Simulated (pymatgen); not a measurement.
# Reading strain from powder lines: CaCo₂P₂

CaCo₂P₂, tetragonal, space group I4/mmm (No. 139); a = 3.846 Å and c = 9.520 Å (computed by DFT). Kinematic patterns for X-rays of 0.3542 Å, computed for this cell and for copies with all axes scaled by +0.5 % and +2.0 %.

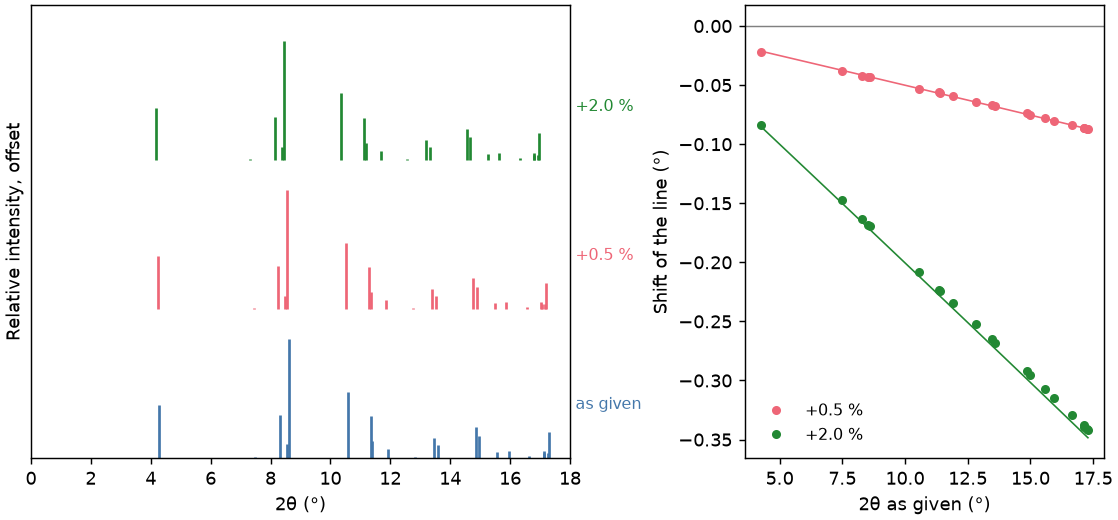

When every axis grows by 2.0 %, (002) at 4.26° moves by −0.08° and (312) at 17.29° by −0.34°. Differentiating Bragg's law gives Δ(2θ) = −2 tan θ · Δd/d (the curves on the right), so the same strain shifts lines at high angles most. That's why lattice constants are best taken from them.

Wall times of the underlying runs (pymatgen, X-ray powder pattern, CaCo2P2): 3 runs, 1.2 to 1.3 s each, on 1 thread of Arm Neoverse V2, shared host.
